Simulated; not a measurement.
## The complex V_C-V_C in C (Fd-3m) at charge +2

Aim: the structure, spin and electronic states of V_C-V_C in C (Fd-3m) with charge +2. The model is a cell of 128 host atoms with 2 C taken out.

Main program and level: unnamed code; plane-wave PAW DFT, PBEsol; relaxation and single points of a defect supercell at fixed charge in a uniform background.

## 1. The structure

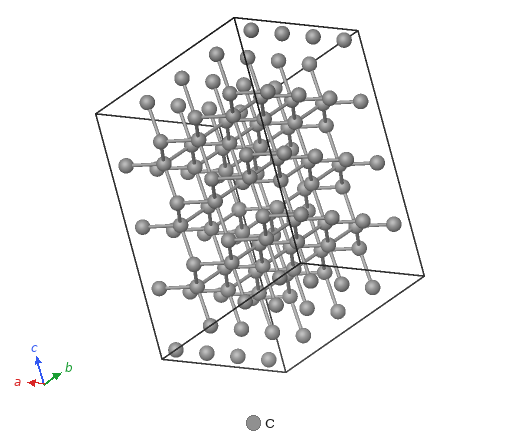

The starting structure, seen slightly off an axis (carbon grey). Bonds to atoms that aren't drawn are left out.

The cell holds 126 atoms: 126 C. Cell: a = 10.052 Å, b = 10.052 Å, c = 10.052 Å, α = 60.0°, β = 60.0°, γ = 60.0°. It derives from C (space group Fd-3m). Nearest the centre at fractional (0.406, 0.531, 0.531): C54 at 1.94 Å, C53 at 1.94 Å, C84 at 1.94 Å, C83 at 1.94 Å, C77 at 1.94 Å, C60 at 1.94 Å, C76 at 2.63 Å, C55 at 2.63 Å. The cell carries charge +2.

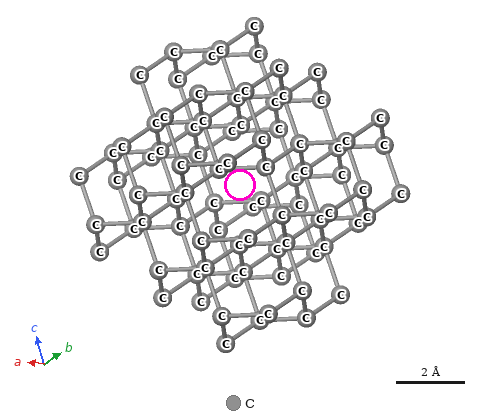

The atoms within 5 Å of the centre. A ring marks the centre wherever it is empty.

Known beforehand: the electronic dielectric constant, 5.87, and the static one, 5.87, from a response run on this crystal (DFPT, PBEsol) at that run's own cell.

The cell's shortest repeat is 10.1 Å.

Spin is on, and the cell's moment is fixed at 2 μB.

## 2. Relaxing the atoms, PBEsol

Each atom starts 0.05 Å or so off its site in a random direction: a symmetric start keeps its symmetry, and would miss off-centre moves and Jahn–Teller distortions. Forces are taken at one point at (¼, ¼, ¼). The cell holds 2 electrons fewer than the neutral one, with a uniform background that keeps it neutral on the whole. The moment is locked at 2 μB to get this spin state; other moments, where tried, are runs of their own.

Input file qp2_M2.relax/input.yaml:

```yaml
crystal:
  lattice:
    - [0.0, 1.77688093, 1.77688093]
    - [1.77688093, 0.0, 1.77688093]
    - [1.77688093, 1.77688093, 0.0]
  atoms:
    - { symbol: C, position: [0.0, 0.0, 0.0] }
    - { symbol: C, position: [0.25, 0.25, 0.25] }
  supercell: [4, 4, 4]
  defects: [{ vacancy: 84 }, { vacancy: 53 }]
total_charge: 2
basis:
  ecutwfc: 420
  xc_grid: 2
hamiltonian:
  xc: pbesol
  pseudopotentials: { kind: paw, paw: { folder: soft_1 }, xc_functional: pbe }
kpoints:
  mp_grid: { grid: [1, 1, 1], shift: [0.25, 0.25, 0.25] }
magnetization:
  spin_polarized: true
  initial_magnetization: 2
  spin_locking: { lock_magnetization: hard }
scf:
  occupations: { method: fixed }
  max_iter: 60
output:
  forces: true
  charged_corrections:
    epsilon: 5.87
    static_epsilon: 5.87
    defect_position: [0.40625, 0.53125, 0.53125]
relax:
  f_tol: 0.02
  max_steps: 80
  random_displacement: { amplitude: 0.05, seed: 48 }
checkpoint:
  write: "../qp2_M2.relax.run"
  compress: false
  write_wavefunctions: true
  write_every: 100000
```

Launch:

```bash
> dft run input.yaml --threads 4 --pin off --max-ram 15073MiB --backend cpu --events-out ev --progress --plain --runs-dir out
```

Numbers of over 12 decimals in the logs are rounded to 6 here.

What it wrote:

```text
[... repeated set-up lines and file paths are left out, and long positions are rounded to six places ...]
Engine: dft, aarch64-unknown-linux-gnu
Pseudopotentials: kind: paw
Pseudopotential: C, paw, valence charge 4, recommended cutoff 420 eV (normal), soft_1/C.paw
Functional definition: PBEsol
  exchange = pbesol_x
  correlation = pbesol_c
Crystal: 126 atoms, lattice volume = 718.100 Å³
Basis set: ecut = 420 eV, 14163 PW (Γ), exchange–correlation on 144×144×144 points (8 copies of the dense FFT grid, shifted against one another)
Bands: 378, of which v1, the nominal top of the filled ones, is band 251 counted from 1 (250 counted from 0)
Symmetry: 1 space group operations
k-points: 1
Non-local potential: C, projectors of the file, l = 0: 2, l = 1: 2, l = 2: 1
PAW form: soft (Blöchl's): semilocal exchange-correlation on the pseudo side does not see the compensation charge
PAW frozen core: C, regenerated for the run's functional, and the local potential with it (the file was generated under x = pbe(κ = 0.804, μ = 0.219515), c = pbe(β = 0.066725))
PAW one-centre angular grid: C, 110 points (default); XC on 64 Gauss nodes
Initial density: superposition of atomic densities (chi_scale 0.1, normalization cell)
Starting moments: Σ|m| = 2 μB on 126 of 126 sites
Initial wavefunctions: pseudopotential atomic-orbital guess
Functional: x = pbesol(κ = 0.804, μ = 0.123457), c = pbesol(β = 0.046)
SCF iter   1: F=—  HF=-31124.700736 eV  |F-HF|=—  |Δ(HF+E_count)|=         —  Δρ=6.95e-2 (↑6.94e-2 ↓6.95e-2)  dr2=9.95e1  dr2_m=1.20e-1  M=2.000 μB ∫|m|=2.001 μB  β_m=0.30  ethr=3.10e-3  ⟨swp⟩=5.0  Hψ=2558  notcnv=0  defer=248
preconditioner: auto → Resta (q_TF=auto, 2.570 Å⁻¹)  ε∞=4.3  [insulator: Δε(μ)=0.030 eV  Ē_g=17.059 eV  n_scr=180 (ndim 8)  ℏωp=31.0 eV  f_vac=0.000  ε∞_Penn≈4.3]
spin=Collinear: Resta preconditioning applied to the charge; magnetization (m = ρ↑ − ρ↓) channel mixes plain (no charge-response kernel on spin).
SCF iter   2: F=—  HF=-31106.686682 eV  |F-HF|=—  |Δ(HF+E_count)|=    1.80e1  Δρ=5.04e-2 (↑5.04e-2 ↓5.01e-2)  dr2=5.20e1  dr2_m=9.65e-2  M=2.000 μB ∫|m|=2.005 μB  β_m=0.65  ethr=3.10e-3  ⟨swp⟩=3.0  Hψ=1280  notcnv=0  defer=248
SCF iter   3: F=—  HF=-31088.971587 eV  |F-HF|=—  |Δ(HF+E_count)|=    1.77e1  Δρ=2.14e-2 (↑2.14e-2 ↓1.31e-2)  dr2=1.22e1  dr2_m=1.71e-1  M=2.000 μB ∫|m|=2.129 μB  β_m=0.53  ethr=3.10e-3  ⟨swp⟩=3.0  Hψ=1155  notcnv=0  defer=250
SCF iter   4: F=—  HF=-31086.976854 eV  |F-HF|=—  |Δ(HF+E_count)|=    1.99e0  Δρ=8.23e-3 (↑8.23e-3 ↓3.96e-3)  dr2=1.11e0  dr2_m=5.33e-2  M=2.000 μB ∫|m|=2.092 μB  β_m=0.73  ethr=2.43e-3  ⟨swp⟩=2.5  Hψ=804  notcnv=0  defer=250
SCF iter   5: F=—  HF=-31087.052304 eV  |F-HF|=—  |Δ(HF+E_count)|=   7.54e-2  Δρ=5.50e-3 (↑5.50e-3 ↓2.73e-3)  dr2=6.83e-1  dr2_m=1.68e-2  M=2.000 μB ∫|m|=2.162 μB  β_m=0.60  ethr=2.21e-4  ⟨swp⟩=3.0  Hψ=830  notcnv=0  defer=250
SCF iter   6: F=—  HF=-31086.994436 eV  |F-HF|=—  |Δ(HF+E_count)|=   5.79e-2  Δρ=1.60e-3 (↑1.60e-3 ↓1.13e-3)  dr2=5.69e-2  dr2_m=1.07e-3  M=2.000 μB ∫|m|=2.117 μB  β_m=0.67  ethr=1.36e-4  ⟨swp⟩=2.5  Hψ=544  notcnv=0  defer=250
SCF iter   7: F=—  HF=-31086.995230 eV  |F-HF|=—  |Δ(HF+E_count)|=   7.94e-4  Δρ=7.52e-4 (↑7.52e-4 ↓4.18e-4)  dr2=6.57e-3  dr2_m=1.11e-3  M=2.000 μB ∫|m|=2.106 μB  β_m=0.67  ethr=1.13e-5  ⟨swp⟩=3.5  Hψ=825  notcnv=0  defer=250
SCF iter   8: F=—  HF=-31086.995944 eV  |F-HF|=—  |Δ(HF+E_count)|=   7.14e-4  Δρ=5.77e-4 (↑5.77e-4 ↓1.50e-4)  dr2=2.76e-3  dr2_m=7.23e-4  M=2.000 μB ∫|m|=2.103 μB  β_m=0.73  ethr=1.31e-6  ⟨swp⟩=3.0  Hψ=1157  notcnv=0  defer=249
SCF iter   9: F=—  HF=-31086.996450 eV  |F-HF|=—  |Δ(HF+E_count)|=   5.06e-4  Δρ=3.90e-4 (↑3.90e-4 ↓1.08e-4)  dr2=9.65e-4  dr2_m=3.77e-4  M=2.000 μB ∫|m|=2.101 μB  β_m=0.86  ethr=5.49e-7  ⟨swp⟩=2.0  Hψ=632  notcnv=0  defer=250
SCF iter  10: F=—  HF=-31086.997048 eV  |F-HF|=—  |Δ(HF+E_count)|=   5.98e-4  Δρ=1.85e-4 (↑1.85e-4 ↓1.04e-4)  dr2=3.03e-4  dr2_m=1.08e-4  M=2.000 μB ∫|m|=2.095 μB  β_m=0.91  ethr=1.92e-7  ⟨swp⟩=2.5  Hψ=990  notcnv=0  defer=250
SCF iter  11: F=—  HF=-31086.997298 eV  |F-HF|=—  |Δ(HF+E_count)|=   2.51e-4  Δρ=2.12e-4 (↑2.12e-4 ↓5.02e-5)  dr2=4.06e-4  dr2_m=9.55e-5  M=2.000 μB ∫|m|=2.093 μB  β_m=0.94  ethr=6.04e-8  ⟨swp⟩=3.0  Hψ=1034  notcnv=0  defer=250
SCF iter  12: F=—  HF=-31086.997478 eV  |F-HF|=—  |Δ(HF+E_count)|=   1.80e-4  Δρ=1.14e-4 (↑1.14e-4 ↓3.47e-5)  dr2=1.48e-4  dr2_m=2.48e-5  M=2.000 μB ∫|m|=2.091 μB  β_m=0.85  ethr=6.04e-8  ⟨swp⟩=3.0  Hψ=1058  notcnv=0  defer=250
SCF iter  13: F=—  HF=-31086.997506 eV  |F-HF|=—  |Δ(HF+E_count)|=   2.79e-5  Δρ=5.50e-5 (↑5.50e-5 ↓4.04e-5)  dr2=4.41e-5  dr2_m=9.96e-6  M=2.000 μB ∫|m|=2.091 μB  β_m=0.91  ethr=2.95e-8  ⟨swp⟩=2.5  Hψ=964  notcnv=0  defer=250
SCF iter  14: F=—  HF=-31086.997523 eV  |F-HF|=—  |Δ(HF+E_count)|=   1.71e-5  Δρ=1.90e-5 (↑1.82e-5 ↓1.90e-5)  dr2=7.34e-6  dr2_m=1.04e-6  M=2.000 μB ∫|m|=2.091 μB  β_m=0.81  ethr=1.99e-9  ⟨swp⟩=2.0  Hψ=2266  notcnv=0
SCF iter  15: F=—  HF=-31086.997523 eV  |F-HF|=—  |Δ(HF+E_count)|=   7.35e-9  Δρ=2.69e-5 (↑2.69e-5 ↓3.58e-6)  dr2=8.04e-6  dr2_m=1.26e-6  M=2.000 μB ∫|m|=2.091 μB  β_m=0.69  ethr=1.46e-9  ⟨swp⟩=3.0  Hψ=1491  notcnv=0
SCF iter  16: F=-31086.997525 eV  HF=-31086.997525 eV  |F-HF|=9.29e-8  |Δ(HF+E_count)|=   1.61e-6  Δρ=3.28e-6 (↑2.23e-6 ↓3.28e-6)  dr2=1.65e-7  dr2_m=2.73e-8  M=2.000 μB ∫|m|=2.091 μB  ethr=1.46e-9  ⟨swp⟩=4.0  Hψ=1749  notcnv=0
SCF 1 converged in 16 iterations: F = -31086.997525 eV  dr2 = 1.65e-7
  greatest PAW one-centre occupation: 0.668 electrons in one spin orbital (limit 2), on the C atom at site 52 (counted from 0), in its partial waves of l = 0
relax step   1: F+E_penalty+E_count = -31086.99752494 eV  Δ(F+E_penalty+E_count) = +0.000e0 eV  max|allowed force component| = 3.690e0 eV/Å  Δτ_max = 0.0000 Å  (16 SCF iters, dr2 threshold 1.00e-5 eV, accepted)
[... the SCF cycles and remarks between the steps are left out from here to the last step ...]
relax step   2: F+E_penalty+E_count = -31093.20198755 eV  Δ(F+E_penalty+E_count) = -6.204e0 eV  max|allowed force component| = 1.825e0 eV/Å  Δτ_max = 0.1105 Å  (10 SCF iters, dr2 threshold 1.00e-4 eV, accepted)
relax step   3: F+E_penalty+E_count = -31094.60056203 eV  Δ(F+E_penalty+E_count) = -1.399e0 eV  max|allowed force component| = 2.360e-1 eV/Å  Δτ_max = 0.0529 Å  (8 SCF iters, dr2 threshold 1.00e-4 eV, accepted)
relax step   4: F+E_penalty+E_count = -31094.60215836 eV  Δ(F+E_penalty+E_count) = -1.596e-3 eV  max|allowed force component| = 2.433e-1 eV/Å  Δτ_max = 0.0268 Å  (11 SCF iters, dr2 threshold 3.48e-6 eV, accepted)
relax step   5: F+E_penalty+E_count = -31094.53238127 eV  Δ(F+E_penalty+E_count) = +6.978e-2 eV  max|allowed force component| = 2.994e-1 eV/Å  Δτ_max = 0.0518 Å  (10 SCF iters, dr2 threshold 3.70e-6 eV, rejected (line search))
relax step   6: F+E_penalty+E_count = -31094.61585891 eV  Δ(F+E_penalty+E_count) = -1.370e-2 eV  max|allowed force component| = 2.925e-2 eV/Å  Δτ_max = 0.0090 Å  (12 SCF iters, accepted)
SCF iter   1: F=—  HF=-31094.616804 eV  |F-HF|=—  |Δ(HF+E_count)|=         —  Δρ=7.96e-5 (↑7.94e-5 ↓7.96e-5)  dr2=1.37e-4  dr2_m=1.13e-6  M=2.000 μB ∫|m|=2.087 μB  β_m=0.30  ethr=1.70e-7  ⟨swp⟩=4.0  Hψ=1423  notcnv=0  defer=250
SCF iter   2: F=—  HF=-31094.616784 eV  |F-HF|=—  |Δ(HF+E_count)|=   2.08e-5  Δρ=5.38e-5 (↑5.27e-5 ↓5.38e-5)  dr2=4.75e-5  dr2_m=6.20e-7  M=2.000 μB ∫|m|=2.087 μB  β_m=0.52  ethr=2.73e-8  ⟨swp⟩=1.0  Hψ=772  notcnv=0  defer=240
SCF iter   3: F=—  HF=-31094.616070 eV  |F-HF|=—  |Δ(HF+E_count)|=   7.13e-4  Δρ=1.82e-5 (↑1.82e-5 ↓1.66e-5)  dr2=7.50e-6  dr2_m=1.14e-7  M=2.000 μB ∫|m|=2.087 μB  β_m=0.52  ethr=9.46e-9  ⟨swp⟩=2.0  Hψ=839  notcnv=0  defer=240
SCF iter   4: F=—  HF=-31094.616069 eV  |F-HF|=—  |Δ(HF+E_count)|=   1.24e-6  Δρ=5.44e-6 (↑5.44e-6 ↓4.24e-6)  dr2=5.37e-7  dr2_m=3.76e-8  M=2.000 μB ∫|m|=2.087 μB  β_m=0.55  ethr=1.49e-9  ⟨swp⟩=3.0  Hψ=998  notcnv=0  defer=240
iter 5 did not close the SCF: its close was put off for a magnetic moment that had not settled (scf_convergence_deferred on its scf_iter line)
SCF iter   5: F=-31094.616069 eV  HF=-31094.616069 eV  |F-HF|=1.07e-8  |Δ(HF+E_count)|=   3.97e-8  Δρ=2.27e-6 (↑2.27e-6 ↓1.64e-6)  dr2=5.11e-8  dr2_m=1.46e-8  M=2.000 μB ∫|m|=2.087 μB  β_m=0.72  ethr=1.99e-11  ⟨swp⟩=4.0  Hψ=1766  notcnv=0
iter 6 did not close the SCF: its close was put off for a magnetic moment that had not settled (scf_convergence_deferred on its scf_iter line)
SCF iter   6: F=-31094.616069 eV  HF=-31094.616069 eV  |F-HF|=1.17e-8  |Δ(HF+E_count)|=   1.89e-8  Δρ=1.05e-6 (↑1.05e-6 ↓9.09e-7)  dr2=1.93e-8  dr2_m=3.84e-9  M=2.000 μB ∫|m|=2.087 μB  β_m=0.72  ethr=1.02e-11  ⟨swp⟩=1.0  Hψ=1663  notcnv=0
iter 7 did not close the SCF: its close was put off for a magnetic moment that had not settled (scf_convergence_deferred on its scf_iter line)
SCF iter   7: F=-31094.616069 eV  HF=-31094.616069 eV  |F-HF|=7.97e-9  |Δ(HF+E_count)|=   4.83e-9  Δρ=1.22e-6 (↑1.22e-6 ↓4.34e-7)  dr2=1.33e-8  dr2_m=3.87e-9  M=2.000 μB ∫|m|=2.087 μB  β_m=0.74  ethr=3.84e-12  ⟨swp⟩=1.0  Hψ=1652  notcnv=0
iter 8 did not close the SCF: its close was put off for a magnetic moment that had not settled (scf_convergence_deferred on its scf_iter line)
SCF iter   8: F=-31094.616069 eV  HF=-31094.616069 eV  |F-HF|=1.82e-10  |Δ(HF+E_count)|=   3.31e-9  Δρ=6.18e-7 (↑6.18e-7 ↓2.97e-7)  dr2=1.36e-9  dr2_m=1.34e-9  M=2.000 μB ∫|m|=2.087 μB  β_m=0.87  ethr=2.65e-12  ⟨swp⟩=1.0  Hψ=1535  notcnv=0
SCF iter   9: F=-31094.616069 eV  HF=-31094.616069 eV  |F-HF|=3.17e-10  |Δ(HF+E_count)|=   3.43e-9  Δρ=2.72e-7 (↑2.72e-7 ↓1.39e-7)  dr2=6.34e-10  dr2_m=2.20e-10  M=2.000 μB ∫|m|=2.087 μB  ethr=1.00e-12  ⟨swp⟩=1.0  Hψ=1772  notcnv=0
SCF 7 converged in 9 iterations: F = -31094.616069 eV  dr2 = 6.34e-10
relax step   7: F+E_penalty+E_count = -31094.61606901 eV  Δ(F+E_penalty+E_count) = -2.101e-4 eV  max|allowed force component| = 8.559e-3 eV/Å  Δτ_max = 0.0013 Å  (9 SCF iters, accepted)
NSCF: frozen V_eff on 1 k-points
the band table was solved once a step of the walk had ended and its energy, with any forces and stress, was formed, with the checks that follow a solve (3734 applications of the Hamiltonian). They found nothing against the state; [...]
SCF converged after 9 iterations
Stability checked in part: among states of this total moment the steps that led to this state did not find it unstable. No probe was made; neither looks for a lower state of another moment (fixed_total_moment; see scf.lower_state_search)
Magnetization: 2.0000 μB (252.0000 up, 250.0000 down)
Absolute magnetization: 2.0905 μB (∫|ρ↑−ρ↓|, with the PAW one-centre terms)
Spin contamination: 0.0128 ħ² per cell (⟨S²⟩ above its minimum at these occupations)
Per-site moments (μB) at R_I (Å): [(0.00673412, 0.633627), (0.00570414, 0.633627), (0.00613818, 0.633841), [... 123 left out ...]
Free energy (F): -31094.616069 eV
Harris-Foulkes:  -31094.616069 eV  (|F-HF|=3.17e-10)
Internal energy: -31094.616069 eV  (E = F + TS)
E sigma→0 (E₀):  -31094.616069 eV
Fermi energy:    13.433426 (↑ 13.853795, ↓ 12.666845) eV
--- Per-component energies (eV) ---
  E_band       = 2085.025115
  E_kinetic    = 11264.466248
  E_local      = -7496.174447  (includes V_loc(G=0)·N_el)
  E_nonlocal   = 2891.915650
  E_hartree    = 1883.700845
  E_xc         = -5945.252169
  E_vxc        = -7363.221565  (∫ρ·V_xc dr)
  E_paw        = -12101.842417  (= ΣΔE_a)
  E_vpaw       = -979.364991  (= ΣTr[D̂ρ^β])
  E_aug_tail   = 0.002535  (compensation charges beyond the density's cutoff)
  E_ewald      = -21594.090973
  E_core_change = 2.658661  (= ΣΔE_core)
  E_smearing   = -0.000000  (= −TS)
  E_closure    = 0.000000  (closes the sum)
  E_deformation_potential = 42.935032  (in the stress; not in F)
  Σ components = -31094.616069   (vs F -31094.616069, Δ=0.00e0)
--- Forces (eV/Å), atoms counted from 1 ---
  atom   1  C      0.00062421    -0.00066526     0.00125998
  atom   2  C     -0.00071918    -0.00078211    -0.00079073
  [... 50 atoms left out ...]
  atom  53  C      0.00397982     0.00173345     0.00255137
  atom  54  C     -0.00081516     0.00517654    -0.00497669
  [... 5 atoms left out ...]
  atom  60  C      0.00175441    -0.00855928     0.00808268
  [... 16 atoms left out ...]
  atom  77  C     -0.00267609     0.00068506    -0.00221539
  atom  78  C      0.00165272    -0.00238292     0.00496332
  [... 4 atoms left out ...]
  atom  83  C      0.00253703     0.00235336    -0.00403636
  atom  84  C     -0.00122468     0.00022889     0.00028239
  atom  85  C      0.00086664     0.00336369     0.00006156
  [... 3 atoms left out ...]
  atom  89  C      0.00061082    -0.00111917     0.00287929
  [... 1 atom left out ...]
  atom  91  C      0.00302299    -0.00004186     0.00332220
  [... 35 atoms left out ...]
  max |Σ_I F_I| component: 8.25e-6 eV/Å
--- Charged-cell corrections in eV (Makov–Payne, q = +2.000 e, ε = 5.870) ---
  F (periodic)     = -31094.616069  (uncorrected; the corrections below are reported, never added to it)
  E_corr1          = +1.582420  (monopole, q²α_M/2εL)
  F Makov-Payne    = -31093.033649  (F + E_corr1; no measured alignment; for a localised charge, not one spread in a band: unchecked)
  no potential alignment in this run, which stands beside a crystal: run the host's input off dft write-host-input, and read the two finished runs by dft place-levels (neither reads a slab, a wire or a sheet, whose cell leaves a vacuum)
--- Band table (eV) ---
  k-point 0 ↑: bands = ["-8.2907", "-7.4358", "-6.9030", "-6.8604", [... 370 left out ...] "24.0268", "24.0662", "24.0776", "24.1126"]
  k-point 0 ↓: bands = ["-8.2705", "-7.4161", "-6.8864", "-6.8425", [... 370 left out ...] "24.0565", "24.0964", "24.1092", "24.1340"]
--- Relaxed structure (7 steps of the walk, 6 accepted, 0 SCFs on fresh bases) ---
  F+E_penalty+E_count = -31094.61606901 eV   max|allowed force component| = 8.559e-3 eV/Å
  atoms:
    - { symbol: C, position: [0.000112, 0.000169, -0.000144] }
    - { symbol: C, position: [0.061978, 0.062820, 0.062502] }
    [... 50 atoms left out ...]
    - { symbol: C, position: [0.244335, 0.495610, 0.495273] }
    - { symbol: C, position: [0.243268, 0.500261, 0.760957] }
    [... 5 atoms left out ...]
    - { symbol: C, position: [0.243276, 0.761238, 0.499950] }
    [... 16 atoms left out ...]
    - { symbol: C, position: [0.568614, 0.301662, 0.562451] }
    - { symbol: C, position: [0.499827, 0.256060, 0.744752] }
    [... 4 atoms left out ...]
    - { symbol: C, position: [0.568629, 0.562785, 0.301277] }
    - { symbol: C, position: [0.567529, 0.567342, 0.567040] }
    - { symbol: C, position: [0.499657, 0.500387, 0.747945] }
    [... 3 atoms left out ...]
    - { symbol: C, position: [0.499827, 0.745053, 0.255757] }
    [... 1 atom left out ...]
    - { symbol: C, position: [0.499664, 0.748245, 0.500071] }
    [... 35 atoms left out ...]
```

Run time: 5 min. Hardware: 4 threads of Arm Neoverse V2, shared host; peak memory 3.2 GiB; 19 min of CPU time.

Relaxation path:

```
step  energy less that of the first step (eV)  largest force component (eV/Å)
   1                                   0.0000                          3.6904
   2                                  -6.2045                          1.8253
   3                                  -7.6030                          0.2360
   4                                  -7.6046                          0.2433
   5                                  -7.5349                          0.2994
   6                                  -7.6183                          0.0292
   7                                  -7.6185                          0.0086
```

Relaxation step 5 was tried and not accepted.

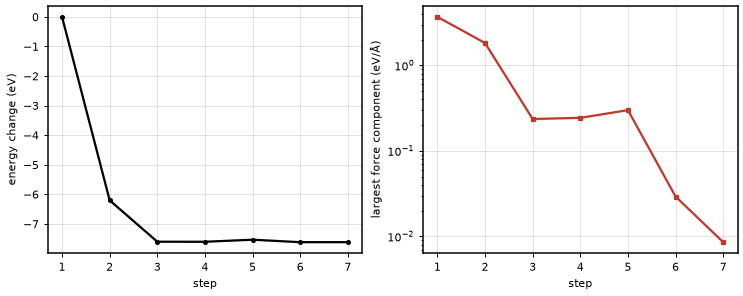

Energy and largest force along the relaxation.

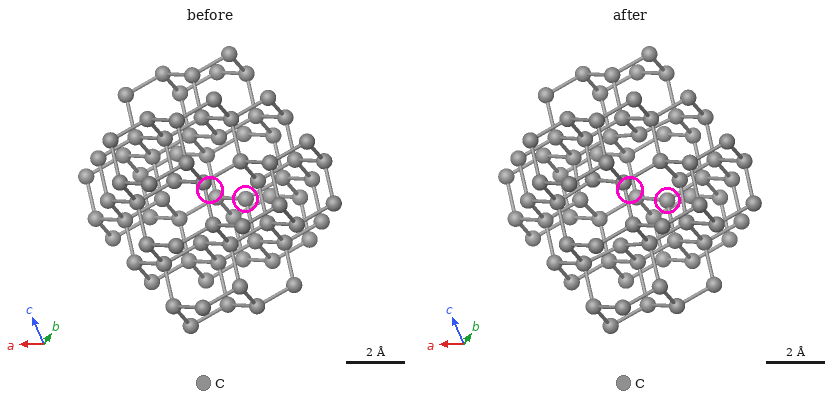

Before and after: the atoms that start within 5 Å of the centre. C53, which moves most, is ringed if it is among them. A ring with no atom in it marks the empty centre.

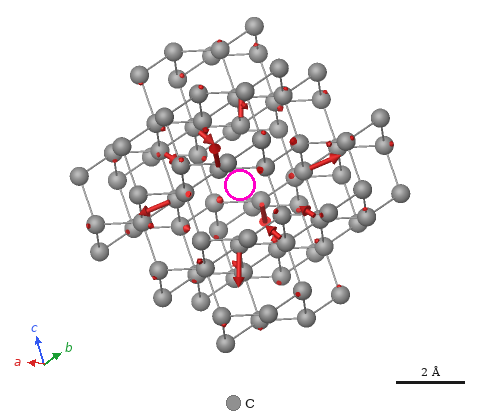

Displacements in the relaxation from the typed sites near the centre, exaggerated, the mean shift taken out; the longest in the cell stands for 0.12 Å. A ring marks the centre wherever it is empty.

The atoms that moved most (Å, from the sites as typed, ahead of the random displacement, the mean shift of all atoms taken out):

```
atom      dx      dy      dz  length
 C53  -0.066  -0.071  -0.071   0.120
 C84   0.066   0.071   0.071   0.120
 C83  -0.079  -0.033   0.046   0.097
 C77  -0.078   0.046  -0.033   0.097
 C54   0.079   0.033  -0.045   0.097
 C60   0.078  -0.045   0.033   0.096
 C48  -0.005  -0.043   0.036   0.056
 C89   0.005   0.042  -0.036   0.056
```

The largest force component ends at 0.0086 eV/Å, within the tolerance of 0.02 eV/Å. The energy fell by 7.62 eV, counted from the randomly displaced start.

The atoms nearest to the centre after the run:

```
atom  distance (Å)
 C77         2.027
 C83         2.030
 C54         2.030
 C60         2.032
 C84         2.047
 C53         2.052
 C78         2.573
 C48         2.575
 C89         2.576
 C59         2.578
 C85         2.608
 C91         2.609
 C76         2.610
 C46         2.610
 C55         2.611
 C82         2.611
```

[end of part 1 of 2]

[Logs are printed without paths, hosts, clocks, repeated set-up lines and the standing remarks that a program may print on its own settings, such as how far it seeks lower states.]

[Hosts, paths, dates, database ids (printed as entryN), source tags and the programs' standing remarks are cut or masked in the printed files.]

[A defect's name tells the site on which it was built; relaxed atoms can leave that site.]

[For some hosts the program warned that the k-mesh of the response run may be too coarse for force constants and the static dielectric constant; such warnings are not shown here.]
